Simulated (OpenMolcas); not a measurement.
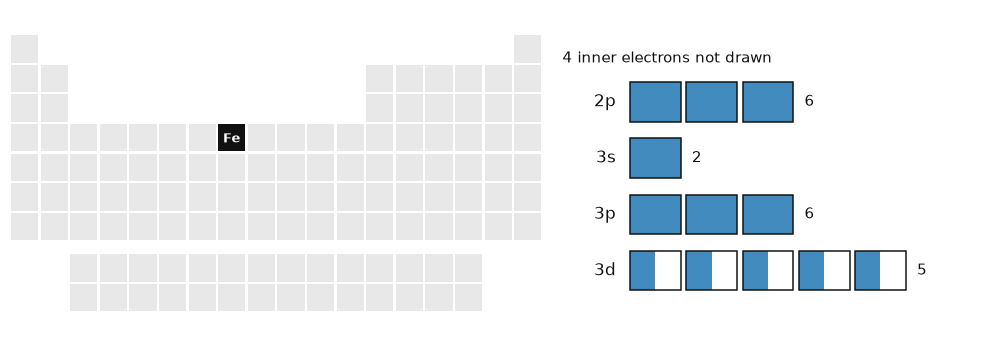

Figure 1. Left, the place of iron in the periodic table; right, the outer shells of the leading configuration of the lowest level: a box for each of the 2l + 1 orbitals, shaded by the share of the shell that is filled, with the electron count at the right.

# Run report: Fe³⁺, multiconfigurational calculation

Fe³⁺, among 6 point charges of −2 e at 2.05 Å, octahedron (Oh), whose field is part of the energies. Computed at this level: state-averaged SS-CASPT2, IPEA shift 0.25, imaginary shift 0.1 hartree, closed shells 3s 3p correlated, active space 5 electrons in the shell 3d, basis ANO-RCC-VDZP, DKH2 scalar Hamiltonian, spin-orbit coupling by RASSI with atomic mean-field integrals (OpenMolcas).

**Summary**

```
                                 quantity                      value
                                  outcome                  converged
      energy of the lowest spin-free term        −1279.03619 hartree
    energy of the lowest spin-orbit level        −1279.03633 hartree
                CASPT2 correlation energy            −0.2637 hartree
largest spread among components of a term                 161.4 cm⁻¹
                  lowest reference weight                      0.949
                                 hardware  1 CPU thread, shared host
                                wall time                       20 s
```

**Remarks**

The components of ²T2, which symmetry makes degenerate, are split by 161 cm⁻¹ in CASPT2, and those of 6 more by over 50 cm⁻¹. This is an artefact; the levels of such states rest on averages and are uncertain by about as much. To bear in mind: point charges lack covalency, field too small at true ligand charges; small active space favours high spin, ground spin may be wrong.

**The input**
```
&GATEWAY
Coord
1

Fe 0.0 0.0 0.0
Basis=ANO-RCC-VDZP
Group=XYZ
NoMove
AngMom=0.0 0.0 0.0
AMFI
XField
3 Angstrom 0
2.050000 0.000000 0.000000 -2.000000
0.000000 2.050000 0.000000 -2.000000
0.000000 0.000000 2.050000 -2.000000
&SEWARD
&RASSCF
FileOrb=start.orb
Symmetry=1
Spin=6
nActEl=5 0 0
Inactive=3 6
Ras2=5 0
CIRoot=1 1 1
SDav=1
CIMx=300
Iter=120 100
PrWF=0.3
OrbListing=Nothing
MaxOrb=0
>>> COPY $Project.JobIph JOB001
&RASSCF
FileOrb=start.orb
Symmetry=1
Spin=4
nActEl=5 0 0
Inactive=3 6
Ras2=5 0
CIRoot=24 24 1
SDav=24
CIMx=300
Iter=120 100
PrWF=0.3
OrbListing=Nothing
MaxOrb=0
>>> COPY $Project.JobIph JOB002
&RASSCF
FileOrb=start.orb
Symmetry=1
Spin=2
nActEl=5 0 0
Inactive=3 6
Ras2=5 0
CIRoot=75 75 1
SDav=75
CIMx=300
Iter=120 100
PrWF=0.3
OrbListing=Nothing
MaxOrb=0
>>> COPY $Project.JobIph JOB003
&RASSI
NrOfJobIphs=3 1 24 75
1
1 2 3 4 5 6 7 8 9 10 11 12 13 14 15 16 17 18 19 20 21 22 23 24
1 2 3 4 5 6 7 8 9 10 11 12 13 14 15 16 17 18 19 20 21 22 23 24 25 26 27
28 29 30 31 32 33 34 35 36 37 38 39 40 41 42 43 44 45 46 47 48 49 50 51
52 53 54 55 56 57 58 59 60 61 62 63 64 65 66 67 68 69 70 71 72 73 74 75
IphNames
JOB001
JOB002
JOB003
EJob
SpinOrbit
DIPRint=1.0
SOCoupling=1000.0
Subsets=2
Property=9
'ANGMOM' 1 'ANGMOM' 2 'ANGMOM' 3 'MLTPL  1' 1 'MLTPL  1' 2 'MLTPL  1' 3
'AMFI' 1 'AMFI' 2 'AMFI' 3
SOProperty=3
'ANGMOM' 1 'ANGMOM' 2 'ANGMOM' 3
>>> COPY JOB001 $Project.JobIph
&CASPT2
Multistate=1 1
Frozen=2 3
IPEA=0.25
Imaginary=0.1
MaxIter=60
WThr=0.0 0.3 0.05
PrWF=0.5
NoMix
>>> COPY JOB002 $Project.JobIph
&CASPT2
Multistate=24 1 2 3 4 5 6 7 8 9 10 11 12 13 14 15 16 17 18 19 20 21 22
23 24
NoMult
Frozen=2 3
IPEA=0.25
Imaginary=0.1
MaxIter=60
WThr=0.0 0.3 0.05
PrWF=0.5
NoMix
>>> COPY JOB003 $Project.JobIph
&CASPT2
Multistate=75 1 2 3 4 5 6 7 8 9 10 11 12 13 14 15 16 17 18 19 20 21 22
23 24 25 26 27 28 29 30 31 32 33 34 35 36 37 38 39 40 41 42 43 44 45 46
47 48 49 50 51 52 53 54 55 56 57 58 59 60 61 62 63 64 65 66 67 68 69 70
71 72 73 74 75
NoMult
Frozen=2 3
IPEA=0.25
Imaginary=0.1
MaxIter=60
WThr=0.0 0.3 0.05
PrWF=0.5
NoMix
```

The file start.orb holds starting orbitals from an earlier step. A driver script formed the levels outside the program, from RASSI's spin-orbit matrix and the CASPT2 energies (for multi-state variants, the effective Hamiltonian), averaged over the components of each term or state. The log and the time are those of the CASPT2 step.

**Output (extracts)**
```
--- CASPT2 ---
Orbital specifications:
      -----------------------

      Symmetry species                           1   2
                                                ag  au
      Frozen orbitals                            2   3
      Inactive orbitals                          1   3
      Active orbitals                            5   0
      Secondary orbitals                         7  13
      Deleted orbitals                           0   0
      Number of basis functions                 15  19
Type of calculation                        SS-CASPT2
      Fock operator                              state-specific
      IPEA shift                                 0.25
      Real shift                                 0.00
      Imaginary shift                            0.10
      The input orbitals will be transformed to quasi-canonical
Reference energy:       -1278.7725097416
      E2 (Non-variational):      -0.2636045173
      Shift correction:          -0.0000742175
      E2 (Variational):          -0.2636787349
      Total energy:           -1279.0361884765
      Residual norm:              0.0000000589
      Reference weight:           0.96120
      Contributions to the CASPT2 correlation energy
      Active & Virtual Only:         -0.0518640750
      One Inactive Excited:          -0.1358882814
      Two Inactive Excited:          -0.0758521609
::    CASPT2 Root  1     Total energy:  -1279.03618848
--- CASPT2 ---
Orbital specifications:
      -----------------------

      Symmetry species                           1   2
                                                ag  au
      Frozen orbitals                            2   3
      Inactive orbitals                          1   3
      Active orbitals                            5   0
      Secondary orbitals                         7  13
      Deleted orbitals                           0   0
      Number of basis functions                 15  19
Type of calculation                        SS-CASPT2
      Fock operator                              state-specific
      IPEA shift                                 0.25
      Real shift                                 0.00
      Imaginary shift                            0.10
      The input orbitals will be transformed to quasi-canonical
Reference energy:       -1278.6075969811
      E2 (Non-variational):      -0.2758279268
      Shift correction:          -0.0000877153
      E2 (Variational):          -0.2759156421
      Total energy:           -1278.8835126232
      Residual norm:              0.0000000373
      Reference weight:           0.95828
      Contributions to the CASPT2 correlation energy
      Active & Virtual Only:         -0.0568013930
      One Inactive Excited:          -0.1417823222
      Two Inactive Excited:          -0.0772442116
Reference energy:       -1278.6075969811
      E2 (Non-variational):      -0.2757591167
      Shift correction:          -0.0000876769
      E2 (Variational):          -0.2758467936
      Total energy:           -1278.8834437747
      Residual norm:              0.0000000361
      Reference weight:           0.95830
      Contributions to the CASPT2 correlation energy
      Active & Virtual Only:         -0.0567729968
      One Inactive Excited:          -0.1417552317
      Two Inactive Excited:          -0.0772308882
::    CASPT2 Root  1     Total energy:  -1278.88351262
::    CASPT2 Root  2     Total energy:  -1278.88344377
::    CASPT2 Root  3     Total energy:  -1278.88350873
::    CASPT2 Root  4     Total energy:  -1278.87964803
::    CASPT2 Root  5     Total energy:  -1278.87964297
::    CASPT2 Root  6     Total energy:  -1278.87965920
::    CASPT2 Root  7     Total energy:  -1278.87797850
::    CASPT2 Root  8     Total energy:  -1278.87805443
::    CASPT2 Root  9     Total energy:  -1278.87681997
::    CASPT2 Root 10     Total energy:  -1278.85235494
::    CASPT2 Root 11     Total energy:  -1278.85194655
::    CASPT2 Root 12     Total energy:  -1278.85217900
::    CASPT2 Root 13     Total energy:  -1278.84909283
::    CASPT2 Root 14     Total energy:  -1278.84913035
::    CASPT2 Root 15     Total energy:  -1278.84912297
::    CASPT2 Root 16     Total energy:  -1278.84595994
::    CASPT2 Root 17     Total energy:  -1278.84591765
::    CASPT2 Root 18     Total energy:  -1278.77958777
::    CASPT2 Root 19     Total energy:  -1278.77961800
::    CASPT2 Root 20     Total energy:  -1278.77962113
::    CASPT2 Root 21     Total energy:  -1278.77323465
::    CASPT2 Root 22     Total energy:  -1278.77338584
::    CASPT2 Root 23     Total energy:  -1278.77327823
::    CASPT2 Root 24     Total energy:  -1278.77433170
--- CASPT2 ---
Orbital specifications:
      -----------------------

      Symmetry species                           1   2
                                                ag  au
      Frozen orbitals                            2   3
      Inactive orbitals                          1   3
      Active orbitals                            5   0
      Secondary orbitals                         7  13
      Deleted orbitals                           0   0
      Number of basis functions                 15  19
Type of calculation                        SS-CASPT2
      Fock operator                              state-specific
      IPEA shift                                 0.25
      Real shift                                 0.00
      Imaginary shift                            0.10
      The input orbitals will be transformed to quasi-canonical
Reference energy:       -1278.5366603331
      E2 (Non-variational):      -0.2761797943
      Shift correction:          -0.0000939012
      E2 (Variational):          -0.2762736955
      Total energy:           -1278.8129340286
      Residual norm:              0.0000002577
      Reference weight:           0.95773
      Contributions to the CASPT2 correlation energy
      Active & Virtual Only:         -0.0552265508
      One Inactive Excited:          -0.1504323999
      Two Inactive Excited:          -0.0705208437
Reference energy:       -1278.5366603331
      E2 (Non-variational):      -0.2760207415
      Shift correction:          -0.0000940955
      E2 (Variational):          -0.2761148371
      Total energy:           -1278.8127751702
      Residual norm:              0.0000002586
      Reference weight:           0.95777
      Contributions to the CASPT2 correlation energy
      Active & Virtual Only:         -0.0551470577
      One Inactive Excited:          -0.1503586669
      Two Inactive Excited:          -0.0705150169
::    CASPT2 Root  1     Total energy:  -1278.81293403
::    CASPT2 Root  2     Total energy:  -1278.81277517
::    CASPT2 Root  3     Total energy:  -1278.81283360
::    CASPT2 Root  4     Total energy:  -1278.81111429
::    CASPT2 Root  5     Total energy:  -1278.80923096
::    CASPT2 Root  6     Total energy:  -1278.80898713
::    CASPT2 Root  7     Total energy:  -1278.80932017
::    CASPT2 Root  8     Total energy:  -1278.80981945
::    CASPT2 Root  9     Total energy:  -1278.80911061
::    CASPT2 Root 10     Total energy:  -1278.80908400
::    CASPT2 Root 11     Total energy:  -1278.80680734
::    CASPT2 Root 12     Total energy:  -1278.80686868
::    CASPT2 Root 13     Total energy:  -1278.80426694
::    CASPT2 Root 14     Total energy:  -1278.79990209
::    CASPT2 Root 15     Total energy:  -1278.79963103
::    CASPT2 Root 16     Total energy:  -1278.79963219
::    CASPT2 Root 17     Total energy:  -1278.79436992
::    CASPT2 Root 18     Total energy:  -1278.79437211
::    CASPT2 Root 19     Total energy:  -1278.78638118
::    CASPT2 Root 20     Total energy:  -1278.78634464
::    CASPT2 Root 21     Total energy:  -1278.78635151
::    CASPT2 Root 22     Total energy:  -1278.77859093
::    CASPT2 Root 23     Total energy:  -1278.77764282
::    CASPT2 Root 24     Total energy:  -1278.77750965
::    CASPT2 Root 25     Total energy:  -1278.77767676
::    CASPT2 Root 26     Total energy:  -1278.76296628
::    CASPT2 Root 27     Total energy:  -1278.76293455
::    CASPT2 Root 28     Total energy:  -1278.76293143
::    CASPT2 Root 29     Total energy:  -1278.76039758
::    CASPT2 Root 30     Total energy:  -1278.76015943
```

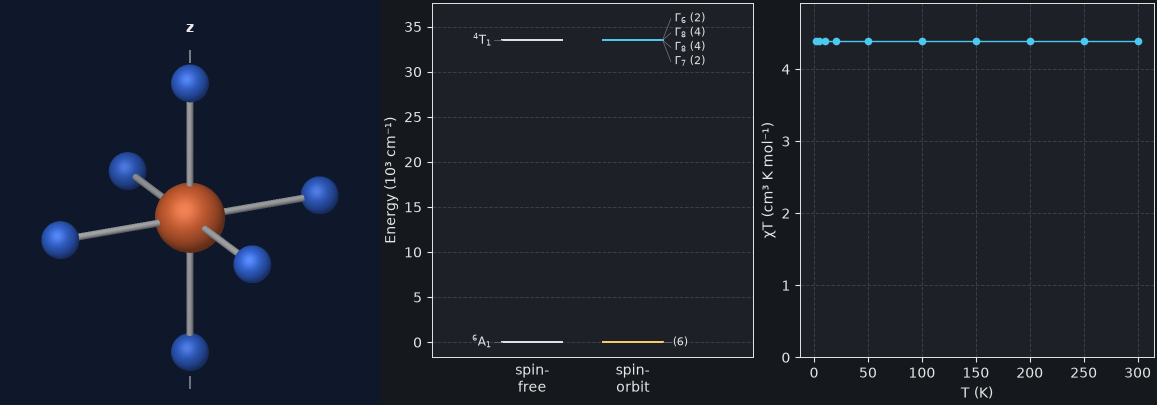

Figure 2. Fe³⁺ (3d⁵) among 6 point charges of −2 e at 2.05 Å, arranged as: octahedron (Oh), with its levels and susceptibility. Labels give the representation in O, Td, D4 or D3 as the site allows (double group for half-integer spin) where it could be assigned and, in brackets, the degeneracy; spin-free states, where drawn, share the zero of the spin-orbit levels. Powder susceptibility by Van Vleck's formula. The ground level is 6-fold degenerate, 100 % from states of spin multiplicity 6. The next level lies at 33,500 cm⁻¹ (Γ₇). The lowest spin-free state is ⁶A₁, from the free-ion S term. χT is 4.39 cm³ K mol⁻¹ at 2 K and 4.39 at 300 K, an effective moment of 5.92 μB.
